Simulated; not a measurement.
# V_F in BaLiF3 (Pm-3m), charge −1

Aim: the structure, spin and electronic states of V_F in BaLiF3 (Pm-3m) with charge −1. The model is a cell of 80 host atoms with 1 F taken out.

Calculated with an electronic-structure code; plane-wave PAW DFT, PBEsol; relaxation and single points of a defect supercell at fixed charge in a uniform background.

### Step 1. Starting point

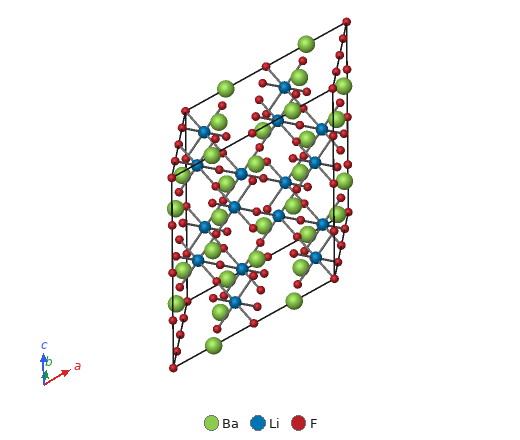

The cell as given, slightly off an axis (barium green, lithium blue, fluorine red). Some periodic images of atoms are drawn too.

The cell holds 79 atoms: 16 Ba, 16 Li and 47 F. Cell: a = 11.197 Å, b = 11.197 Å, c = 11.197 Å, α = 60.0°, β = 60.0°, γ = 60.0°. It derives from BaLiF3 (space group Pm-3m). Nearest the centre at fractional (0.500, 0.250, 0.750): Li53 at 1.98 Å, Li14 at 1.98 Å, F49 at 2.80 Å, F40 at 2.80 Å, Ba41 at 2.80 Å, F57 at 2.80 Å, F76 at 2.80 Å, Ba70 at 2.80 Å. The cell carries charge −1.

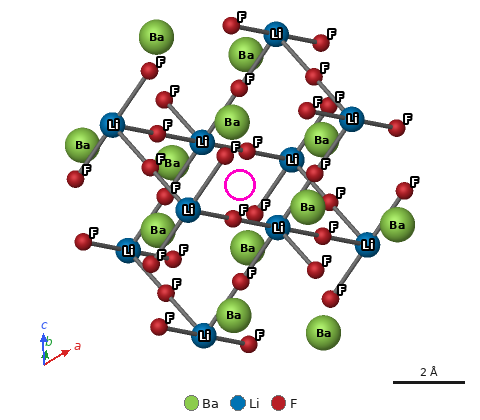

The atoms within 5 Å of the centre. A ring marks the centre wherever it is empty.

Structure file:

```xyz
79
Lattice="0.0000 7.9172 7.9172 7.9172 0.0000 7.9172 7.9172 7.9172 0.0000" Properties=species:S:1:pos:R:3 pbc="T T T"
Ba    0.0000    0.0000    0.0000
Ba    3.9586    3.9586    3.9586
Li    1.9793    1.9793    1.9793
Li    5.9379    5.9379    5.9379
F     3.9586    1.9793    1.9793
F     0.0000    1.9793    1.9793
F     1.9793    1.9793    0.0000
F     1.9793    1.9793    3.9586
F     1.9793    0.0000    1.9793
F     1.9793    3.9586    1.9793
Ba    3.9586    3.9586    0.0000
Ba    7.9172    7.9172    3.9586
Li    5.9379    5.9379    1.9793
Li    9.8965    9.8965    5.9379
F     7.9172    5.9379    1.9793
F     3.9586    5.9379    1.9793
F     5.9379    5.9379    0.0000
F     5.9379    5.9379    3.9586
F     5.9379    3.9586    1.9793
F     5.9379    7.9172    1.9793
Ba    3.9586    0.0000    3.9586
Ba    7.9172    3.9586    7.9172
Li    5.9379    1.9793    5.9379
Li    9.8965    5.9379    9.8965
F     7.9172    1.9793    5.9379
F     3.9586    1.9793    5.9379
F     5.9379    1.9793    3.9586
F     5.9379    1.9793    7.9172
F     5.9379    0.0000    5.9379
F     5.9379    3.9586    5.9379
Ba    7.9172    3.9586    3.9586
Ba   11.8758    7.9172    7.9172
Li    9.8965    5.9379    5.9379
Li   13.8551    9.8965    9.8965
F    11.8758    5.9379    5.9379
F     7.9172    5.9379    5.9379
F     9.8965    5.9379    3.9586
F     9.8965    5.9379    7.9172
F     9.8965    3.9586    5.9379
F     9.8965    7.9172    5.9379
Ba    0.0000    3.9586    3.9586
Ba    3.9586    7.9172    7.9172
Li    1.9793    5.9379    5.9379
Li    5.9379    9.8965    9.8965
F     3.9586    5.9379    5.9379
F     0.0000    5.9379    5.9379
F     1.9793    5.9379    3.9586
F     1.9793    5.9379    7.9172
F     1.9793    3.9586    5.9379
F     1.9793    7.9172    5.9379
Ba    3.9586    7.9172    3.9586
Ba    7.9172   11.8758    7.9172
Li    5.9379    9.8965    5.9379
Li    9.8965   13.8551    9.8965
F     3.9586    9.8965    5.9379
F     5.9379    9.8965    3.9586
F     5.9379    9.8965    7.9172
F     5.9379    7.9172    5.9379
F     5.9379   11.8758    5.9379
Ba    3.9586    3.9586    7.9172
Ba    7.9172    7.9172   11.8758
Li    5.9379    5.9379    9.8965
Li    9.8965    9.8965   13.8551
F     7.9172    5.9379    9.8965
F     3.9586    5.9379    9.8965
F     5.9379    5.9379    7.9172
F     5.9379    5.9379   11.8758
F     5.9379    3.9586    9.8965
F     5.9379    7.9172    9.8965
Ba    7.9172    7.9172    7.9172
Ba   11.8758   11.8758   11.8758
Li    9.8965    9.8965    9.8965
Li   13.8551   13.8551   13.8551
F    11.8758    9.8965    9.8965
F     7.9172    9.8965    9.8965
F     9.8965    9.8965    7.9172
F     9.8965    9.8965   11.8758
F     9.8965    7.9172    9.8965
F     9.8965   11.8758    9.8965
```

Screening for the image-charge correction: ε∞ = 2.69, ε0 = 15.66, from a response run on this crystal (DFPT, PBEsol) at that run's own cell.

The cell's shortest repeat is 11.2 Å.

Spin is on, and the cell's moment is fixed at 2 μB.

### Step 2. Relaxation, PBEsol

Each atom starts 0.05 Å or so off its site in a random direction: a symmetric start keeps its symmetry, and would miss off-centre moves and Jahn–Teller distortions. Forces are taken at one point at (¼, ¼, ¼). The cell holds 1 electron more than the neutral one, with a uniform background that keeps it neutral on the whole. The moment is locked at 2 μB to get this spin state; other moments, where tried, are runs of their own.

File qm1_M2.relax/input.yaml:

```yaml
crystal:
  lattice:
    - [0.0, 3.95861044, 3.95861044]
    - [3.95861044, 0.0, 3.95861044]
    - [3.95861044, 3.95861044, 0.0]
  atoms:
    - { symbol: Ba, position: [0.0, 0.0, 0.0] }
    - { symbol: Ba, position: [0.5, 0.5, 0.5] }
    - { symbol: Li, position: [0.25, 0.25, 0.25] }
    - { symbol: Li, position: [0.75, 0.75, 0.75] }
    - { symbol: F, position: [0.0, 0.5, 0.5] }
    - { symbol: F, position: [0.5, 0.0, 0.0] }
    - { symbol: F, position: [0.0, 0.0, 0.5] }
    - { symbol: F, position: [0.5, 0.5, 0.0] }
    - { symbol: F, position: [0.0, 0.5, 0.0] }
    - { symbol: F, position: [0.5, 0.0, 0.5] }
  supercell: [2, 2, 2]
  defects: [{ vacancy: 54 }]
total_charge: -1
basis:
  ecutwfc: 420
  xc_grid: 2
hamiltonian:
  xc: pbesol
kpoints:
  mp_grid: { grid: [1, 1, 1], shift: [0.25, 0.25, 0.25] }
magnetization:
  spin_polarized: true
  initial_magnetization: 2
  spin_locking: { lock_magnetization: hard }
scf:
  occupations: { method: fixed }
  max_iter: 80
output:
  forces: true
  charged_corrections: { epsilon: 2.69, static_epsilon: 15.66 }
relax:
  f_tol: 0.02
  max_steps: 80
  random_displacement: { amplitude: 0.05, seed: 3329 }
checkpoint:
  write: "../qm1_M2.relax.run"
  compress: false
  write_wavefunctions: true
  write_every: 100000
```

The run is started by

```bash
dft run input.yaml --threads 4 --pin off --max-ram 7536MiB --backend cpu --events-out ev --progress --plain --runs-dir out
```

Numbers of over 12 decimals in the logs are rounded to 6 here.

What it wrote:

```text
[... repeated set-up lines and file paths are left out, and long positions are rounded to six places ...]
Engine: dft, x86_64-unknown-linux-gnu
Pseudopotentials: kind: paw
Pseudopotential: Ba, paw, valence charge 10, recommended cutoff 420 eV (normal), Ba.paw
Pseudopotential: Li, paw, valence charge 3, recommended cutoff 420 eV (normal), Li.paw
Pseudopotential: F, paw, valence charge 7, recommended cutoff 420 eV (normal), F.paw
Functional definition: PBEsol
  exchange = pbesol_x
  correlation = pbesol_c
Crystal: 79 atoms, lattice volume = 992.541 Å³
Basis set: ecut = 420 eV, 19579 PW (Γ), exchange–correlation on 150×150×150 points (8 copies of the dense FFT grid, shifted against one another)
Bands: 349, of which v1, the nominal top of the filled ones, is band 269 counted from 1 (268 counted from 0)
Symmetry: 1 space group operations
k-points: 1
Non-local potential: Ba, projectors of the file, l = 0: 3, l = 1: 2, l = 2: 2, l = 3: 2
Non-local potential: Li, projectors of the file, l = 0: 3, l = 1: 2, l = 2: 1
Non-local potential: F, projectors of the file, l = 0: 2, l = 1: 2, l = 2: 1
PAW form: soft (Blöchl's): semilocal exchange-correlation on the pseudo side does not see the compensation charge
PAW frozen core: Ba, regenerated for the run's functional, and the local potential with it (the file was generated under x = pbe(κ = 0.804, μ = 0.219515), c = pbe(β = 0.066725))
PAW frozen core: F, regenerated for the run's functional, and the local potential with it (the file was generated under x = pbe(κ = 0.804, μ = 0.219515), c = pbe(β = 0.066725))
PAW one-centre angular grid: Ba, 194 points (default); XC on 64 Gauss nodes
PAW one-centre angular grid: Li, 110 points (default); XC on 64 Gauss nodes
PAW one-centre angular grid: F, 110 points (default); XC on 64 Gauss nodes
Initial density: superposition of atomic densities (chi_scale 0.1, normalization cell, long waves kept (reshape's long-wave potential 0.25 eV rms))
Starting moments: Σ|m| = 2 μB on 79 of 79 sites
Initial wavefunctions: pseudopotential atomic-orbital guess
Functional: x = pbesol(κ = 0.804, μ = 0.123457), c = pbesol(β = 0.046)
SCF iter   1: F=—  HF=-134857.291379 eV  |F-HF|=—  |Δ(HF+E_count)|=         —  Δρ=7.64e-2 (↑7.64e-2 ↓7.41e-2)  dr2=2.05e2  dr2_m=1.03e-1  M=2.000 μB ∫|m|=2.049 μB  β_m=0.30  ethr=3.10e-3  ⟨swp⟩=8.0  Hψ=2524  notcnv=0  defer=152
preconditioner: auto → Resta (q_TF=auto, 2.464 Å⁻¹)  ε∞=4.2  [insulator: Δε(μ)=0.212 eV  Ē_g=14.239 eV  n_scr=258 (ndim 8)  ℏωp=25.7 eV  f_vac=0.000  ε∞_Penn≈4.2]
spin=Collinear: Resta preconditioning applied to the charge; magnetization (m = ρ↑ − ρ↓) channel mixes plain (no charge-response kernel on spin).
SCF iter   2: F=—  HF=-134811.860784 eV  |F-HF|=—  |Δ(HF+E_count)|=    4.54e1  Δρ=2.28e-2 (↑2.28e-2 ↓2.15e-2)  dr2=3.12e1  dr2_m=6.30e-2  M=2.000 μB ∫|m|=2.044 μB  β_m=0.37  ethr=3.10e-3  ⟨swp⟩=4.5  Hψ=1226  notcnv=0  defer=156
SCF iter   3: F=—  HF=-134804.470275 eV  |F-HF|=—  |Δ(HF+E_count)|=    7.39e0  Δρ=1.08e-2 (↑1.04e-2 ↓1.08e-2)  dr2=7.55e0  dr2_m=1.97e-2  M=2.000 μB ∫|m|=2.064 μB  β_m=0.68  ethr=3.10e-3  ⟨swp⟩=5.0  Hψ=989  notcnv=0  defer=154
SCF iter   4: F=—  HF=-134801.976219 eV  |F-HF|=—  |Δ(HF+E_count)|=    2.49e0  Δρ=3.59e-3 (↑3.13e-3 ↓3.59e-3)  dr2=3.00e-1  dr2_m=1.20e-3  M=2.000 μB ∫|m|=2.086 μB  β_m=0.80  ethr=1.40e-3  ⟨swp⟩=6.0  Hψ=1271  notcnv=0  defer=155
SCF iter   5: F=—  HF=-134801.973260 eV  |F-HF|=—  |Δ(HF+E_count)|=   2.96e-3  Δρ=1.82e-3 (↑1.82e-3 ↓1.82e-3)  dr2=7.50e-2  dr2_m=1.04e-4  M=2.000 μB ∫|m|=2.099 μB  β_m=0.69  ethr=5.58e-5  ⟨swp⟩=5.5  Hψ=1123  notcnv=0  defer=156
SCF iter   6: F=—  HF=-134801.958605 eV  |F-HF|=—  |Δ(HF+E_count)|=   1.47e-2  Δρ=3.91e-4 (↑3.91e-4 ↓3.35e-4)  dr2=4.39e-3  dr2_m=1.65e-5  M=2.000 μB ∫|m|=2.103 μB  β_m=0.81  ethr=1.39e-5  ⟨swp⟩=3.5  Hψ=1117  notcnv=0  defer=156
SCF iter   7: F=—  HF=-134801.959258 eV  |F-HF|=—  |Δ(HF+E_count)|=   6.53e-4  Δρ=7.09e-5 (↑7.09e-5 ↓6.74e-5)  dr2=2.32e-4  dr2_m=8.06e-7  M=2.000 μB ∫|m|=2.107 μB  β_m=0.91  ethr=8.16e-7  ⟨swp⟩=3.5  Hψ=976  notcnv=0  defer=156
SCF iter   8: F=—  HF=-134801.959253 eV  |F-HF|=—  |Δ(HF+E_count)|=   4.92e-6  Δρ=5.16e-5 (↑5.16e-5 ↓5.15e-5)  dr2=6.47e-5  dr2_m=3.00e-8  M=2.000 μB ∫|m|=2.108 μB  β_m=0.79  ethr=4.32e-8  ⟨swp⟩=3.0  Hψ=1090  notcnv=0  defer=156
SCF iter   9: F=-134801.959234 eV  HF=-134801.959238 eV  |F-HF|=3.74e-6  |Δ(HF+E_count)|=   1.53e-5  Δρ=1.62e-5 (↑1.60e-5 ↓1.62e-5)  dr2=7.88e-6  dr2_m=1.54e-8  M=2.000 μB ∫|m|=2.108 μB  ethr=1.86e-9  ⟨swp⟩=3.5  Hψ=2269  notcnv=0
SCF 1 converged in 9 iterations: F = -134801.959234 eV  dr2 = 7.88e-6
  greatest PAW one-centre occupation: 1.000 electrons in one spin orbital (limit 2), on the Li atom at site 42 (counted from 0), in its partial waves of l = 0
relax step   1: F+E_penalty+E_count = -134801.95923399 eV  Δ(F+E_penalty+E_count) = +0.000e0 eV  max|allowed force component| = 5.281e-1 eV/Å  Δτ_max = 0.0000 Å  (9 SCF iters, dr2 threshold 1.00e-5 eV, accepted)
[... the SCF cycles and remarks between the steps are left out from here to the last step ...]
relax step   2: F+E_penalty+E_count = -134801.90136369 eV  Δ(F+E_penalty+E_count) = +5.787e-2 eV  max|allowed force component| = 1.014e0 eV/Å  Δτ_max = 0.1951 Å  (7 SCF iters, dr2 threshold 1.74e-5 eV, rejected (line search))
relax step   3: F+E_penalty+E_count = -134802.39571236 eV  Δ(F+E_penalty+E_count) = -4.365e-1 eV  max|allowed force component| = 1.520e-1 eV/Å  Δτ_max = 0.0976 Å  (9 SCF iters, accepted)
relax step   4: F+E_penalty+E_count = -134802.45085044 eV  Δ(F+E_penalty+E_count) = -5.514e-2 eV  max|allowed force component| = 1.108e-2 eV/Å  Δτ_max = 0.0310 Å  (6 SCF iters, dr2 threshold 1.44e-6 eV, accepted)
iter 1 solved again at ethr=1.11e-10 eV; its pass at ethr=3.10e-3 eV (dr2=5.96e-7 eV) is discarded
SCF iter   1: F=—  HF=-134802.450851 eV  |F-HF|=—  |Δ(HF+E_count)|=         —  Δρ=4.94e-6 (↑4.73e-6 ↓4.94e-6)  dr2=5.94e-7  dr2_m=1.35e-9  M=2.000 μB ∫|m|=2.107 μB  β_m=0.30  ethr=1.11e-10  ⟨swp⟩=1.0  Hψ=1675  notcnv=0  defer=147
SCF iter   2: F=—  HF=-134802.450851 eV  |F-HF|=—  |Δ(HF+E_count)|=   1.20e-8  Δρ=2.79e-6 (↑2.64e-6 ↓2.79e-6)  dr2=2.38e-7  dr2_m=7.76e-10  M=2.000 μB ∫|m|=2.107 μB  β_m=0.48  ethr=1.10e-10  ⟨swp⟩=2.0  Hψ=991  notcnv=0  defer=147
SCF iter   3: F=-134802.450851 eV  HF=-134802.450851 eV  |F-HF|=1.80e-8  |Δ(HF+E_count)|=   9.04e-8  Δρ=1.18e-6 (↑1.14e-6 ↓1.18e-6)  dr2=6.26e-8  dr2_m=1.56e-10  M=2.000 μB ∫|m|=2.107 μB  ethr=1.86e-11  ⟨swp⟩=3.0  Hψ=1778  notcnv=0
SCF 5 converged in 3 iterations: F = -134802.450851 eV  dr2 = 6.26e-8
relax step   5: F+E_penalty+E_count = -134802.45085064 eV  Δ(F+E_penalty+E_count) = -1.903e-7 eV  max|allowed force component| = 1.105e-2 eV/Å  Δτ_max = 0.0000 Å  (3 SCF iters, accepted)
NSCF: frozen V_eff on 1 k-points
the band table was solved once a step of the walk had ended and its energy, with any forces and stress, was formed, with the checks that follow a solve (3147 applications of the Hamiltonian). They found nothing against the state; [...]
SCF converged after 3 iterations
Magnetization: 2.0000 μB (270.0000 up, 268.0000 down)
Absolute magnetization: 2.1218 μB (∫|ρ↑−ρ↓|, with the PAW one-centre terms)
Spin contamination: 0.0017 ħ² per cell (⟨S²⟩ above its minimum at these occupations)
Per-site moments (μB) at R_I (Å): [(0.018447, 1.153597), (0.018066, 1.152154), (0.000141341, 0.815874), [... 76 left out ...]
Free energy (F): -134802.450851 eV
Harris-Foulkes:  -134802.450851 eV  (|F-HF|=1.80e-8)
Internal energy: -134802.450851 eV  (E = F + TS)
E sigma→0 (E₀):  -134802.450851 eV
Fermi energy:    11.636642 (↑ 11.685646, ↓ 4.918357) eV
--- Per-component energies (eV) ---
  E_band       = -2291.409748
  E_kinetic    = 12824.847045
  E_local      = -30183.132095  (includes V_loc(G=0)·N_el)
  E_nonlocal   = 3873.436449
  E_hartree    = 11154.018128
  E_xc         = -6599.670356
  E_vxc        = -7241.592871  (∫ρ·V_xc dr)
  E_paw        = -91663.803231  (= ΣΔE_a)
  E_vpaw       = -3873.102265  (= ΣTr[D̂ρ^β])
  E_aug_tail   = 0.096626  (compensation charges beyond the density's cutoff)
  E_ewald      = -34212.661151
  E_core_change = 4.417734  (= ΣΔE_core)
  E_smearing   = -0.000000  (= −TS)
  E_closure    = -0.000000  (closes the sum)
  E_deformation_potential = -18.223399  (in the stress; not in F)
  Σ components = -134802.450851   (vs F -134802.450851, Δ=0.00e0)
--- Forces (eV/Å), atoms counted from 1 ---
  atom   1  Ba    -0.00106061    -0.00200114    -0.00025012
  atom   2  Ba     0.00008719     0.00098880    -0.00010403
  [... 11 atoms left out ...]
  atom  14  Li     0.00918697    -0.00129997     0.00123732
  [... 25 atoms left out ...]
  atom  40  F      0.00183422     0.00071954    -0.00284871
  atom  41  Ba     0.00116294    -0.00255109    -0.00348948
  [... 7 atoms left out ...]
  atom  49  F      0.00142753     0.00017774     0.00455075
  [... 2 atoms left out ...]
  atom  52  Ba     0.00030048     0.00168031     0.00325546
  atom  53  Li    -0.01105102    -0.00110897    -0.00084180
  [... 3 atoms left out ...]
  atom  57  F     -0.00342707    -0.00196100     0.00102322
  [... 1 atom left out ...]
  atom  59  F     -0.00132159     0.00222329     0.00283354
  [... 10 atoms left out ...]
  atom  70  Ba     0.00414033     0.00059276    -0.00051674
  [... 5 atoms left out ...]
  atom  76  F      0.00288922     0.00000307     0.00057738
  [... 3 atoms left out ...]
  max |Σ_I F_I| component: 4.21e-5 eV/Å
--- Charged-cell corrections in eV (Makov–Payne, q = -1.000 e, ε = 15.660) ---
  F (periodic)     = -134802.450851  (uncorrected; the corrections below are reported, never added to it)
  E_corr1          = +0.133123  (monopole, q²α_M/2εL)
  F Makov-Payne    = -134802.317727  (F + E_corr1; no measured alignment; for a localised charge, not one spread in a band: unchecked)
  no potential alignment in this run, which stands beside a crystal: run the host's input off dft write-host-input, and read the two finished runs by dft place-levels (neither reads a slab, a wire or a sheet, whose cell leaves a vacuum)
--- Band table (eV) ---
  k-point 0 ↑: bands = ["-35.2416", "-35.2412", "-35.1577", "-35.1561", [... 341 left out ...] "16.2512", "16.2901", "16.3520", "16.3542"]
  k-point 0 ↓: bands = ["-35.2186", "-35.2182", "-35.1576", "-35.1560", [... 341 left out ...] "16.3824", "16.3835", "16.4185", "16.4229"]
--- Relaxed structure (5 steps of the walk, 4 accepted, 0 SCFs on fresh bases) ---
  F+E_penalty+E_count = -134802.45085064 eV   max|allowed force component| = 1.105e-2 eV/Å
  atoms:
    - { symbol: Ba, position: [0.000446, -0.000383, -0.000413] }
    - { symbol: Ba, position: [0.250373, 0.249431, 0.249946] }
    [... 11 atoms left out ...]
    - { symbol: Li, position: [0.371277, 0.378774, 0.878746] }
    [... 25 atoms left out ...]
    - { symbol: F, position: [0.251285, 0.498949, 0.750124] }
    - { symbol: Ba, position: [0.500462, -0.001749, 0.000911] }
    [... 7 atoms left out ...]
    - { symbol: F, position: [0.499617, 0.250337, -0.001141] }
    [... 2 atoms left out ...]
    - { symbol: Ba, position: [0.751592, 0.249694, 0.749548] }
    - { symbol: Li, position: [0.629548, 0.120548, 0.620425] }
    [... 3 atoms left out ...]
    - { symbol: F, position: [0.749848, 0.248886, 0.500527] }
    [... 1 atom left out ...]
    - { symbol: F, position: [0.749593, 0.000330, 0.748852] }
    [... 10 atoms left out ...]
    - { symbol: Ba, position: [0.500484, 0.501029, 0.498104] }
    [... 5 atoms left out ...]
    - { symbol: F, position: [0.499875, 0.498711, 0.750294] }
    [... 3 atoms left out ...]
```

Run time: 1.8 min. Hardware: 4 threads of Intel Xeon Platinum 8124M at 3.00GHz (Skylake/Cascade Lake), shared host; peak memory 3.8 GiB.

The steps of the relaxation:

```
step  energy less that of the first step (eV)  largest force component (eV/Å)
   1                                   0.0000                          0.5281
   2                                   0.0579                          1.0139
   3                                  -0.4365                          0.1520
   4                                  -0.4916                          0.0111
   5                                  -0.4916                          0.0111
```

Relaxation step 2 was tried and not accepted.

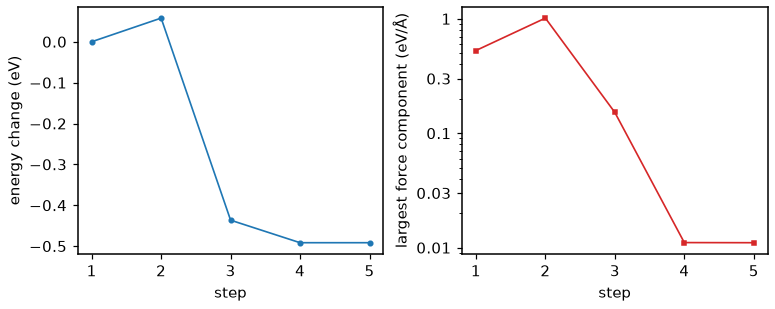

Energy and largest force along the relaxation.

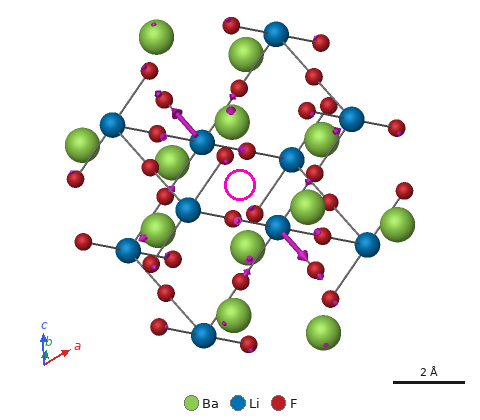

Displacements in the relaxation from the typed sites near the centre, exaggerated, the mean shift taken out; the longest in the cell stands for 0.07 Å. A ring marks the centre wherever it is empty.

The atoms that moved most (Å, from the sites as typed, ahead of the random displacement, the mean shift of all atoms taken out):

```
atom      dx      dy      dz  length
Li14   0.066   0.001   0.000   0.066
Li53  -0.065   0.000   0.000   0.065
Ba41   0.000   0.011  -0.011   0.016
Ba70  -0.001  -0.011   0.011   0.016
Ba12   0.000  -0.009  -0.010   0.014
Ba52   0.000   0.009   0.009   0.013
 F58   0.002   0.013   0.002   0.013
 F76  -0.002   0.002  -0.012   0.012
```

The largest force component ends at 0.0111 eV/Å, within the tolerance of 0.02 eV/Å. The energy fell by 0.49 eV, counted from the randomly displaced start.

The atoms nearest to the centre after the run:

```
atom  distance (Å)
Li14         2.039
Li53         2.051
  F8         2.785
 F76         2.786
 F40         2.786
 F49         2.786
 F58         2.793
 F56         2.794
 F59         2.795
 F57         2.795
Ba52         2.813
Ba12         2.813
Ba41         2.814
Ba70         2.816
```

(Part 1 of 2 ends here.)

[Logs are printed without paths, hosts, clocks, repeated set-up lines and the standing remarks that a program may print on its own settings, such as how far it seeks lower states.]

[Hosts, paths, dates, database ids (printed as entryN), source tags and the programs' standing remarks are cut or masked in the printed files.]

[A defect's name tells the site on which it was built; relaxed atoms can leave that site.]

[For some hosts the program warned that the k-mesh of the response run may be too coarse for force constants and the static dielectric constant; such warnings are not shown here.]
